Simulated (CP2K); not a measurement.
CdS

The calculation's input:

```
&GLOBAL
  PROJECT cds_scf
  RUN_TYPE ENERGY_FORCE
  PRINT_LEVEL LOW
&END GLOBAL
&FORCE_EVAL
  METHOD QS
  &DFT
    BASIS_SET_FILE_NAME BASIS_MOLOPT_UZH
    BASIS_SET_FILE_NAME BASIS_ADMM_UZH
    POTENTIAL_FILE_NAME POTENTIAL_UZH
    WFN_RESTART_FILE_NAME previous-RESTART.wfn
    &AUXILIARY_DENSITY_MATRIX_METHOD
      ADMM_TYPE ADMM2
      EXCH_CORRECTION_FUNC PBEX
    &END AUXILIARY_DENSITY_MATRIX_METHOD
    &MGRID
      CUTOFF 450
      REL_CUTOFF 60
      NGRIDS 5
    &END MGRID
    &QS
      METHOD GPW
      EPS_DEFAULT 1.0E-9
    &END QS
    &SCF
      SCF_GUESS RESTART
      EPS_SCF 1.0E-6
      MAX_SCF 40
      &OT ON
        MINIMIZER DIIS
        PRECONDITIONER FULL_SINGLE_INVERSE
        ENERGY_GAP 0.01
      &END OT
      &OUTER_SCF ON
        EPS_SCF 1.0E-6
        MAX_SCF 6
      &END OUTER_SCF
    &END SCF
    &XC
      &XC_FUNCTIONAL
        &GGA_X_PBE
          SCALE 0.9000
        &END GGA_X_PBE
        &GGA_C_PBE
        &END GGA_C_PBE
      &END XC_FUNCTIONAL
      &HF
        FRACTION 0.1
        &SCREENING
          EPS_SCHWARZ 1.0E-6
          SCREEN_ON_INITIAL_P T
        &END SCREENING
        &MEMORY
          MAX_MEMORY 600
        &END MEMORY
        &INTERACTION_POTENTIAL
          POTENTIAL_TYPE TRUNCATED
          CUTOFF_RADIUS 3.27
          T_C_G_DATA t_c_g.dat
        &END INTERACTION_POTENTIAL
      &END HF
    &END XC
    &PRINT
      &MULLIKEN ON
      &END MULLIKEN
      &MO_CUBES ON
        NHOMO 1
        NLUMO 4
        WRITE_CUBE F
      &END MO_CUBES
      &LOWDIN ON
      &END LOWDIN
      &HIRSHFELD ON
        SHAPE_FUNCTION DENSITY
      &END HIRSHFELD
      &E_DENSITY_CUBE ON
        STRIDE 1
      &END E_DENSITY_CUBE
      &V_HARTREE_CUBE ON
        STRIDE 1
      &END V_HARTREE_CUBE
      &ELF_CUBE ON
        STRIDE 1
      &END ELF_CUBE
    &END PRINT
  &END DFT
  &SUBSYS
    &CELL
      A 4.1245538547 0.0000000000 0.0000000000
      B 2.0622769273 3.5719684174 0.0000000000
      C 2.0622769273 1.1906561391 3.3676841202
      PERIODIC XYZ
      MULTIPLE_UNIT_CELL 2 2 2
    &END CELL
    &COORD
      SCALED
      Cd  0.0000000000 0.0000000000 0.0000000000
      S   0.7500000000 0.7500000000 0.7500000000
    &END COORD
    &TOPOLOGY
      MULTIPLE_UNIT_CELL 2 2 2
    &END TOPOLOGY
    &KIND Cd
      BASIS_SET DZVP-MOLOPT-PBE0-GTH-q12
      POTENTIAL GTH-PBE0-q12
      BASIS_SET AUX_FIT admm-dz-q12
    &END KIND
    &KIND S
      BASIS_SET DZVP-MOLOPT-PBE0-GTH-q6
      POTENTIAL GTH-PBE0-q6
      BASIS_SET AUX_FIT admm-dz-q6
    &END KIND
    &PRINT
      &ATOMIC_COORDINATES ON
      &END ATOMIC_COORDINATES
      &CELL ON
      &END CELL
      &SYMMETRY ON
      &END SYMMETRY
    &END PRINT
  &END SUBSYS
  &PRINT
    &FORCES ON
    &END FORCES
  &END PRINT
&END FORCE_EVAL
```

Launched as:

```sh
OMP_NUM_THREADS=1 mpirun -n 4 cp2k.psmp -i cds_scf.inp -o cds_scf.out
```

Space group F-43m.

These are results of Kohn-Sham DFT of a periodic cell, PBE-hybrid, GTH-PBE0 with UZH-DZVP basis in CP2K, not measurements.

In a pseudopotential calculation such maps are meaningful between the atoms, not at the nuclei.

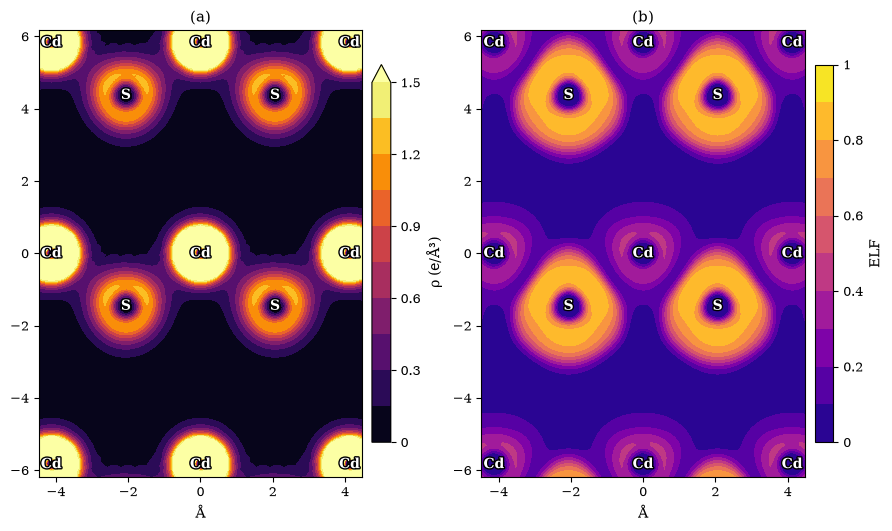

Figure 1. (a) valence electron density; (b) electron localisation function on the (101̄) plane of the calculation cell.

What do the fields say about this system?

The section cuts through Cd and S sites.
Cd–S (2.53 Å): ρ at the midpoint is about 0.4 e/Å³; the ELF peaks at about 0.90 in the valence shell of S, 0.8 Å from its nucleus, and is about 0.35 at the midpoint.
Between the atoms the lowest density in this plane is 0.007 e/Å³.

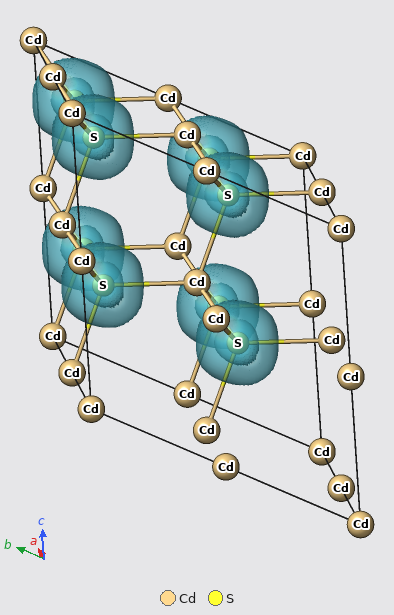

Figure 2. Isosurface of the electron localisation function at 0.75 (cyan), seen at an oblique angle. Only the valence region is drawn (cores and ρ < 0.01 e/Å³ removed). Sticks mark near contacts.

Where are the electrons localised?

At this value the surface marks out eight regions wrapped around S (the valence shell of each), counted in one cell of 16 atoms. Any copies at cell faces, edges or corners count once.

Cost: the PBE-hybrid single point behind this (16 atoms in its input) took 54 s on 4 MPI ranks of Arm Neoverse V2. The host was shared, so the time is rough.
